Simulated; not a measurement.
**GdScSi (I4/mmm): the equilibrium volume**

At what volume is GdScSi (I4/mmm) free of pressure?

Program: an electronic-structure code. Level of theory: DFT PBEsol, scalar-relativistic, plane waves, PAW. These are calculated values, not measurements.

1 further run of the same task is left out (it didn't finish). Runs told in other sessions of the task aren't counted.

## (1) The structure to begin with

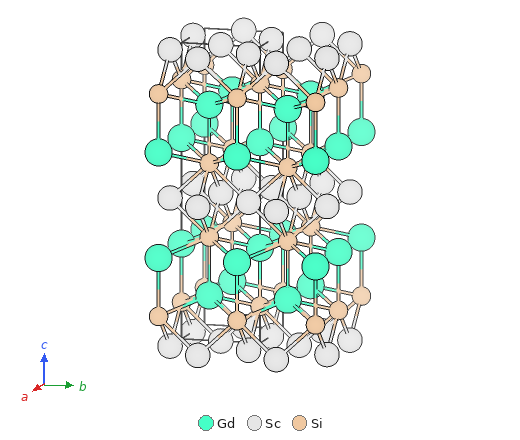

The starting structure, seen slightly off an axis (gadolinium teal, scandium white, silicon light orange). 2×2×1 cells are drawn. Atoms on the faces are drawn again on the opposite ones. The cell drawn here is the conventional one.

Structure file:

```cif
data_structure
_symmetry_space_group_name_H-M 'P 1'
_symmetry_Int_Tables_number 1
_cell_length_a 8.3734
_cell_length_b 8.3734
_cell_length_c 8.3734
_cell_angle_alpha 150.654
_cell_angle_beta 150.654
_cell_angle_gamma 41.982
_cell_volume 140.67
loop_
_atom_site_label
_atom_site_type_symbol
_atom_site_fract_x
_atom_site_fract_y
_atom_site_fract_z
_atom_site_occupancy
Gd1 Gd 0.67821 0.67821 0.00000 1
Gd2 Gd 0.32179 0.32179 0.00000 1
Sc1 Sc 0.00000 0.50000 0.50000 1
Sc2 Sc 0.50000 0.00000 0.50000 1
Si1 Si 0.87551 0.87551 0.00000 1
Si2 Si 0.12449 0.12449 0.00000 1
```

Starting moments: Gd 7.00 μB.

## (2) The first run (PBEsol, 6×6×6 mesh)

input.yaml

```yaml
crystal:
  lattice:
    - [-2.12098208, 2.12098208, 7.81766542]
    - [2.12098208, -2.12098208, 7.81766542]
    - [2.12098208, 2.12098208, -7.81766542]
  atoms:
    - { symbol: Gd, position: [0.67821398, 0.67821398, 0.0], spin: 7.0 }
    - { symbol: Gd, position: [0.32178602, 0.32178602, 0.0], spin: 7.0 }
    - { symbol: Sc, position: [0.0, 0.5, 0.5] }
    - { symbol: Sc, position: [0.5, 0.0, 0.5] }
    - { symbol: Si, position: [0.87551332, 0.87551332, 0.0] }
    - { symbol: Si, position: [0.12448668, 0.12448668, 0.0] }
basis:
  ecutwfc: 420
kpoints:
  mp_grid: { grid: [6, 6, 6] }
hamiltonian:
  xc: pbesol
scf:
  occupations: { method: gaussian, width: 0.1 }
  lower_state_search: "off"
output:
  forces: true
  stress: true
  eigenvalues: true
  populations: true
  hubbard: { sites: [{ species: Gd, l: f }] }
magnetization:
  spin_polarized: true
```

On the command line:

```console
$ dft run input.yaml --threads 8 --pin off --max-ram 14336MiB --backend cpu --events-out ev --progress --plain --runs-dir out
```

The program printed:

```text
Warning: RAYON_NUM_THREADS=8 ignored (pool sized by the plan → 8); use --threads N
basis.fft_grid_basis auto: the FFT boxes are laid along the combinations [[1, 0, 1], [0, 1, 1], [0, 0, 1]] of the cell's own vectors, 4.242, 4.242 and 8.373 Å long. The dense box has 30×30×60 points. Along the cell's own vectors, as sized, it would have 60×60×60, 4.00 times as many. Of the 16 symmetry operations that the crystal satisfies within crystal.symmetry.tolerance (time reversal apart; of a slab, those that keep its plane) the dense box along the cell's own vectors carries 16, and the one as laid loses 12 of those. basis.fft_grid_basis: typed keeps the cell's own vectors: state it where this run's energies or levels are differenced outside the engine with another run's, or held beside a run that keeps those vectors.
Gd: projections on atomic orbitals take those of the free atom [Kr 4d10] 4f7 5s2 5p6 5d1 6s2, of charge +0.00 (hamiltonian.pseudopotentials.projection_atoms); the dataset's partial waves leave at most 2.5e-4 of an orbital's norm unspanned inside its sphere
Engine: dft, x86_64-unknown-linux-gnu
Pseudopotentials: kind: paw
Pseudopotential: Gd, paw, valence charge 18, recommended cutoff 420 eV (normal), Gd.paw
Pseudopotential: Sc, paw, valence charge 11, recommended cutoff 420 eV (normal), Sc.paw
Pseudopotential: Si, paw, valence charge 4, recommended cutoff 420 eV (normal), Si.paw
Functional definition: PBEsol
  exchange = pbesol_x
  correlation = pbesol_c
Crystal: 6 atoms, lattice volume = 140.673 Å³
Basis set: ecut = 420 eV, 2699 PW (Γ), FFT grids on a1+a3, a2+a3, a3, exchange–correlation on 60×60×120 points (8 copies of the dense FFT grid, shifted against one another)
Bands: 48, of which v1, the nominal top of the filled ones, is band 33 counted from 1 (32 counted from 0)
Symmetry: 16 space group operations
Space group: I4/mmm (ITA 139), of the structure as read, at distance tolerance 5.2e-5 Å
Magnetic group: BNS 139.531 (UNI 1191), of the structure as read, at distance tolerance 5.2e-5 Å
k-points: 30 of 216
Non-local potential: Gd, projectors of the file, l = 0: 3, l = 1: 2, l = 2: 2, l = 3: 3
Non-local potential: Sc, projectors of the file, l = 0: 3, l = 1: 2, l = 2: 3, l = 3: 1
Non-local potential: Si, projectors of the file, l = 0: 2, l = 1: 2, l = 2: 2
PAW form: soft (Blöchl's): semilocal exchange-correlation on the pseudo side does not see the compensation charge
PAW frozen core: Gd, regenerated for the run's functional, and the local potential with it (the file was generated under x = pbe(κ = 0.804, μ = 0.2195149727645171), c = pbe(β = 0.06672455060314922))
PAW frozen core: Sc, regenerated for the run's functional, and the local potential with it (the file was generated under x = pbe(κ = 0.804, μ = 0.2195149727645171), c = pbe(β = 0.06672455060314922))
PAW frozen core: Si, regenerated for the run's functional, and the local potential with it (the file was generated under x = pbe(κ = 0.804, μ = 0.2195149727645171), c = pbe(β = 0.06672455060314922))
PAW one-centre angular grid: Gd, 590 points (default); XC on 64 Gauss nodes
PAW one-centre angular grid: Sc, 590 points (default); XC on 64 Gauss nodes
PAW one-centre angular grid: Si, 110 points (default); XC on 64 Gauss nodes
Initial density: superposition of atomic densities (chi_scale 0.1, normalization cell, long waves kept (reshape's long-wave potential 0.00 eV rms))
Starting moments: Σ|m| = 14 μB on 2 of 6 sites
Initial wavefunctions: pseudopotential atomic-orbital guess
Functional: x = pbesol(κ = 0.804, μ = 0.12345679012345678), c = pbesol(β = 0.046)
SCF iter   1: F=—  HF=-23921.237710 eV  |F-HF|=—  |Δ(HF+E_count)|=         —  Δρ=2.01e-1 (↑1.64e-1 ↓2.01e-1)  dr2=8.17e0  dr2_m=4.26e1  M=15.390 μB ∫|m|=15.602 μB  β_m=1.00  ethr=3.10e-3  ⟨swp⟩=6.5  Hψ=12298  notcnv=0
preconditioner: auto → Kerker (q_TF=auto, 2.405 Å⁻¹)  [metal: Δε(μ)=0.006 eV  Ē_g=6.302 eV  σ=0.100 eV  W_gap=0.03  n_scr=32 (ndim 8)  ℏωp=19.8 eV  f_vac=0.000  D(μ)=6.70/eV (n_scr^D=50)]
spin=Collinear: Kerker preconditioning applied to the charge; magnetization (m = ρ↑ − ρ↓) channel mixes plain (no charge-response kernel on spin).
SCF iter   2: F=—  HF=-23913.572753 eV  |F-HF|=—  |Δ(HF+E_count)|=    7.66e0  Δρ=1.37e-2 (↑1.37e-2 ↓1.23e-2)  dr2=1.56e0  dr2_m=5.86e-2  M=14.418 μB ∫|m|=14.637 μB  β_m=0.30  ethr=3.10e-3  ⟨swp⟩=2.6  Hψ=6459  notcnv=0  defer=169
SCF iter   3: F=—  HF=-23920.330372 eV  |F-HF|=—  |Δ(HF+E_count)|=    6.76e0  Δρ=2.65e-2 (↑8.47e-3 ↓2.65e-2)  dr2=3.68e0  dr2_m=2.02e-1  M=15.341 μB ∫|m|=15.549 μB  β_m=1.00  ethr=2.37e-3  ⟨swp⟩=2.7  Hψ=5692  notcnv=0  defer=174
SCF iter   4: F=—  HF=-23922.404456 eV  |F-HF|=—  |Δ(HF+E_count)|=    2.07e0  Δρ=6.44e-3 (↑6.44e-3 ↓4.25e-3)  dr2=1.78e-1  dr2_m=4.86e-3  M=15.516 μB ∫|m|=15.704 μB  β_m=1.00  ethr=2.37e-3  ⟨swp⟩=3.4  Hψ=5245  notcnv=0  defer=175
SCF iter   5: F=—  HF=-23924.147242 eV  |F-HF|=—  |Δ(HF+E_count)|=    1.74e0  Δρ=4.31e-3 (↑4.31e-3 ↓4.05e-3)  dr2=9.63e-2  dr2_m=7.12e-4  M=15.587 μB ∫|m|=15.788 μB  β_m=1.00  ethr=2.69e-4  ⟨swp⟩=2.1  Hψ=5107  notcnv=0  defer=171
SCF iter   6: F=—  HF=-23924.955343 eV  |F-HF|=—  |Δ(HF+E_count)|=   8.08e-1  Δρ=3.39e-3 (↑9.05e-4 ↓3.39e-3)  dr2=1.27e-2  dr2_m=3.48e-3  M=15.511 μB ∫|m|=15.707 μB  β_m=0.30  ethr=1.46e-4  ⟨swp⟩=2.0  Hψ=4672  notcnv=0  defer=172
SCF iter   7: F=—  HF=-23925.369401 eV  |F-HF|=—  |Δ(HF+E_count)|=   4.14e-1  Δρ=1.18e-3 (↑1.07e-3 ↓1.18e-3)  dr2=3.99e-3  dr2_m=1.11e-3  M=15.571 μB ∫|m|=15.770 μB  β_m=1.00  ethr=1.93e-5  ⟨swp⟩=2.0  Hψ=4810  notcnv=0  defer=172
SCF iter   8: F=—  HF=-23925.571045 eV  |F-HF|=—  |Δ(HF+E_count)|=   2.02e-1  Δρ=4.64e-4 (↑4.64e-4 ↓3.54e-4)  dr2=3.78e-4  dr2_m=1.56e-4  M=15.601 μB ∫|m|=15.802 μB  β_m=1.00  ethr=6.04e-6  ⟨swp⟩=2.0  Hψ=5117  notcnv=0  defer=172
SCF iter   9: F=—  HF=-23925.667856 eV  |F-HF|=—  |Δ(HF+E_count)|=   9.68e-2  Δρ=2.90e-4 (↑2.26e-4 ↓2.90e-4)  dr2=4.32e-4  dr2_m=5.90e-5  M=15.618 μB ∫|m|=15.822 μB  β_m=1.00  ethr=5.72e-7  ⟨swp⟩=2.0  Hψ=4597  notcnv=0  defer=172
SCF iter  10: F=—  HF=-23925.716690 eV  |F-HF|=—  |Δ(HF+E_count)|=   4.88e-2  Δρ=3.59e-4 (↑2.39e-4 ↓3.59e-4)  dr2=5.34e-4  dr2_m=2.31e-5  M=15.634 μB ∫|m|=15.839 μB  β_m=1.00  ethr=5.72e-7  ⟨swp⟩=2.0  Hψ=5028  notcnv=0  defer=172
SCF iter  11: F=—  HF=-23925.741856 eV  |F-HF|=—  |Δ(HF+E_count)|=   2.52e-2  Δρ=3.04e-4 (↑2.67e-4 ↓3.04e-4)  dr2=6.42e-4  dr2_m=9.07e-6  M=15.642 μB ∫|m|=15.850 μB  β_m=0.30  ethr=5.72e-7  ⟨swp⟩=2.0  Hψ=4352  notcnv=0  defer=172
Mixer restart at iter 11: flushing history
spin-set hold released at iteration 11 (site moments contracting): the magnetisation degrees of freedom join the quasi-Newton model from the next iteration; the mixer history was flushed
SCF iter  12: F=—  HF=-23925.754798 eV  |F-HF|=—  |Δ(HF+E_count)|=   1.29e-2  Δρ=2.17e-4 (↑1.90e-4 ↓2.17e-4)  dr2=2.74e-4  dr2_m=9.87e-6  M=15.645 μB ∫|m|=15.852 μB  β_m=0.65  ethr=5.72e-7  ⟨swp⟩=2.0  Hψ=4280  notcnv=0  defer=172
SCF iter  13: F=—  HF=-23925.767986 eV  |F-HF|=—  |Δ(HF+E_count)|=   1.32e-2  Δρ=3.58e-4 (↑2.71e-4 ↓3.58e-4)  dr2=7.12e-4  dr2_m=1.37e-5  M=15.658 μB ∫|m|=15.867 μB  β_m=0.55  ethr=4.16e-7  ⟨swp⟩=2.0  Hψ=5099  notcnv=0  defer=172
SCF iter  14: F=—  HF=-23925.767847 eV  |F-HF|=—  |Δ(HF+E_count)|=   1.39e-4  Δρ=7.99e-5 (↑5.58e-5 ↓7.99e-5)  dr2=1.30e-5  dr2_m=3.88e-6  M=15.655 μB ∫|m|=15.864 μB  β_m=0.71  ethr=4.16e-7  ⟨swp⟩=2.1  Hψ=4567  notcnv=0  defer=173
SCF iter  15: F=—  HF=-23925.767838 eV  |F-HF|=—  |Δ(HF+E_count)|=   8.16e-6  Δρ=4.35e-5 (↑4.35e-5 ↓3.59e-5)  dr2=4.36e-6  dr2_m=1.34e-6  M=15.657 μB ∫|m|=15.866 μB  β_m=0.83  ethr=1.97e-8  ⟨swp⟩=2.1  Hψ=4247  notcnv=0  defer=173
SCF iter  16: F=—  HF=-23925.767840 eV  |F-HF|=—  |Δ(HF+E_count)|=   1.84e-6  Δρ=2.40e-5 (↑1.51e-5 ↓2.40e-5)  dr2=9.84e-7  dr2_m=4.13e-7  M=15.658 μB ∫|m|=15.867 μB  β_m=0.92  ethr=6.61e-9  ⟨swp⟩=2.0  Hψ=4584  notcnv=0  defer=173
SCF iter  17: F=—  HF=-23925.767842 eV  |F-HF|=—  |Δ(HF+E_count)|=   1.21e-6  Δρ=1.40e-5 (↑1.40e-5 ↓7.03e-6)  dr2=3.30e-7  dr2_m=1.02e-7  M=15.660 μB ∫|m|=15.869 μB  β_m=0.85  ethr=1.49e-9  ⟨swp⟩=2.0  Hψ=4601  notcnv=0  defer=173
iter 18 met the thresholds in force, and the SCF goes on: an eigenvalue changes by 0.75 meV, over its tolerance of 0.50 meV (output.eigenvalues, Limitations)
SCF iter  18: F=-23925.767842 eV  HF=-23925.767842 eV  |F-HF|=2.15e-8  |Δ(HF+E_count)|=   7.46e-8  Δρ=6.76e-6 (↑6.04e-6 ↓6.76e-6)  dr2=5.37e-8  dr2_m=4.13e-8  M=15.660 μB ∫|m|=15.869 μB  β_m=0.92  ethr=1.52e-10  ⟨swp⟩=12.0  Hψ=14134  notcnv=0
SCF iter  19: F=-23925.767842 eV  HF=-23925.767842 eV  |F-HF|=4.82e-9  |Δ(HF+E_count)|=   1.17e-7  Δρ=2.31e-6 (↑2.31e-6 ↓1.87e-6)  dr2=9.99e-9  dr2_m=4.50e-9  M=15.661 μB ∫|m|=15.870 μB  ethr=8.13e-11  ⟨swp⟩=3.0  Hψ=9961  notcnv=0
SCF 1 converged in 19 iterations: F = -23925.767842 eV  dr2 = 9.99e-9
SCF converged after 19 iterations
an eigenvalue changed by more than its tolerance at an iteration that met the thresholds in force, so the SCF went on 1 time: the last check found none over its tolerance
Magnetization: 15.6607 μB (40.8303 up, 25.1697 down)
Absolute magnetization: 15.8747 μB (∫|ρ↑−ρ↓|, with the PAW one-centre terms)
Spin contamination: 0.0804 ħ² per cell (⟨S²⟩ above its minimum at these occupations)
Per-site moments (μB) at R_I (Å): [(7.1930925269206725, 1.2724966878581299), (7.193092526920675, 1.2724966878581287), (0.13445938463658744, 1.1874699823986774), (0.134459384636586, 1.1874699823986774), (-0.045166520501215626, 1.1874699823986774), (-0.04516652050121598, 1.1874699823986776)]
Free energy (F): -23925.767842 eV
Harris-Foulkes:  -23925.767842 eV  (|F-HF|=4.82e-9)
Internal energy: -23925.743255 eV  (E = F + TS)
E sigma→0 (E₀):  -23925.755548 eV
Entropy (-TS):   -0.024587 eV (-4.098 meV/atom)
Fermi energy:    10.838490 eV
--- Per-component energies (eV) ---
  E_band       = -364.751854
  E_kinetic    = 1408.762397
  E_local      = -6175.923161  (includes V_loc(G=0)·N_el)
  E_nonlocal   = 801.237120
  E_hartree    = 2452.519972
  E_xc         = -780.333058
  E_vxc        = -856.863026  (∫ρ·V_xc dr)
  E_paw        = -15554.731944  (= ΣΔE_a)
  E_vpaw       = -447.009257  (= ΣTr[D̂ρ^β])
  E_aug_tail   = 0.000033  (compensation charges beyond the density's cutoff)
  E_ewald      = -6078.918127
  E_core_change = 1.643513  (= ΣΔE_core)
  E_smearing   = -0.024587  (= −TS)
  E_closure    = 0.000000  (closes the sum)
  Σ components = -23925.767842   (vs F -23925.767842, Δ=0.00e0)
--- Forces (eV/Å), atoms counted from 1 ---
  atom   1  Gd     0.00000000    -0.00000000    -0.12232709
  atom   2  Gd     0.00000000    -0.00000000     0.12232709
  atom   3  Sc     0.00000000     0.00000000    -0.00000000
  atom   4  Sc     0.00000000     0.00000000    -0.00000000
  atom   5  Si     0.00000000    -0.00000000    -0.02003328
  atom   6  Si     0.00000000    -0.00000000     0.02003328
  max |Σ_I F_I| component: 2.08e-17 eV/Å
--- Stress (GPa, compression-positive) ---
       -3.316028      -0.000000      -0.000000
       -0.000000      -3.316028       0.000000
        0.000000       0.000000      -3.286065
  P = ⅓ Tr σ = -3.3060 GPa (-33.060 kbar)
--- Band table (eV; the first three rows and the last of 60) ---
  k-point 0 ↑: bands = ["-38.4388", "-38.3277", "-34.1765", "-34.1509", "-17.3551", "-17.3551", "-17.1605", "-17.0387", "-16.9439", "-16.9439", "-11.6693", "-11.6123", "-11.6123", "-11.5149", "-11.4788", "-11.4788", "2.3818", "3.6936", "6.2141", "6.2256", "6.2256", "6.2323", "6.2420", "6.2420", "6.2473", "6.2550", "6.2621", "6.2816", "6.2816", "6.2835", "6.2835", "6.2916", "6.7239", "8.7755", "9.4386", "9.5084", "9.5084", "9.8553", "10.4481", "10.4481", "10.5115", "10.7617", "11.2145", "11.9576", "11.9576", "12.6951", "13.8135", "13.8135"]
  k-point 1 ↑: bands = ["-38.4248", "-38.3414", "-34.1721", "-34.1530", "-17.3735", "-17.2447", "-17.1445", "-17.0667", "-17.0531", "-16.9331", "-11.6735", "-11.6367", "-11.6318", "-11.5119", "-11.4902", "-11.4898", "2.8070", "3.8871", "6.2217", "6.2220", "6.2307", "6.2333", "6.2392", "6.2498", "6.2522", "6.2550", "6.2597", "6.2784", "6.2786", "6.2799", "6.2841", "6.2943", "7.1468", "8.6460", "8.9314", "9.1199", "9.1892", "9.3945", "9.7489", "10.2978", "10.8161", "11.0072", "11.1627", "12.1262", "12.3745", "13.0879", "13.6220", "13.7122"]
  k-point 2 ↑: bands = ["-38.3964", "-38.3686", "-34.1635", "-34.1571", "-17.4131", "-17.3028", "-17.1123", "-17.0818", "-17.0198", "-16.9104", "-11.6952", "-11.6853", "-11.6185", "-11.5595", "-11.5132", "-11.4900", "3.6133", "4.0191", "6.2335", "6.2353", "6.2381", "6.2427", "6.2521", "6.2558", "6.2566", "6.2580", "6.2626", "6.2738", "6.2809", "6.2813", "6.2837", "6.3007", "7.9869", "8.1262", "8.1359", "8.3104", "9.1295", "9.3919", "10.0573", "10.4057", "10.4368", "10.5679", "11.2911", "11.6167", "12.9745", "13.2755", "13.3316", "13.5413"]
  k-point 29 ↓: bands = ["-38.3302", "-38.2196", "-31.0244", "-30.9919", "-17.2421", "-17.2421", "-17.0493", "-16.9303", "-16.8271", "-16.8271", "-9.2838", "-9.2576", "-9.2576", "-9.1251", "-9.1007", "-9.1007", "2.8925", "3.2941", "7.3353", "9.0934", "9.4834", "9.4834", "9.5813", "10.2944", "10.6918", "10.7120", "10.7120", "11.0876", "11.3303", "11.3303", "11.3327", "11.3415", "11.4204", "11.4381", "11.5171", "11.5171", "11.5663", "11.5817", "11.5817", "11.6906", "11.6906", "11.9134", "12.4006", "13.3502", "13.3502", "13.5016", "13.5898", "13.5898"]
--- Löwdin populations: 6 sites ---
  site symbol       q [e]    m [muB]
     0     Gd     17.7385     7.6480
     1     Gd     17.7385     7.6480
     2     Sc     10.4782     0.2102
     3     Sc     10.4782     0.2102
     4     Si      4.6416    -0.0738
     5     Si      4.6416    -0.0738
  spilling = 0.004296 (of n_electrons = 66.000000)
--- Occupation matrices: 2 shells (Löwdin-built; ε = 2.00e-2, provisional) ---
  Gd0 f_4F: site group C4v (4mm)
  Gd0 f_4F up     Tr n = 6.9940  λ = 0.999 0.999 0.999 0.999 0.999 0.999 0.999  [7× z3 0.14 E(0.57)]
  Gd0 f_4F dn     Tr n = 0.0924  λ = 0.004 0.010 0.010 0.014 0.017 0.017 0.021  [7× z3 0.14 E(0.57)]
  Gd1 f_4F: site group C4v (4mm)
  Gd1 f_4F up     Tr n = 6.9940  λ = 0.999 0.999 0.999 0.999 0.999 0.999 0.999  [7× z3 0.14 E(0.57)]
  Gd1 f_4F dn     Tr n = 0.0924  λ = 0.004 0.010 0.010 0.014 0.017 0.017 0.021  [7× z3 0.14 E(0.57)]
  Tr n, λ and their labels are of the run-group-symmetrised matrices; stabiliser: 16 of 32 elements of G0×{1,Θ} (closed), max defect 2.7e-15 at τ = 4.2e-3
```

It took 6.8 s on 8 threads of Intel Xeon Platinum 8259CL at 2.50GHz (Skylake/Cascade Lake), shared host; peak memory 0.97 GiB.

Read off: volume 23.446 Å³/atom, pressure -3.31 GPa, a metal on this mesh, spin moments in the atoms' spheres Gd 7.19; Sc 0.13 μB.

(Continued in part 2 of 2.)
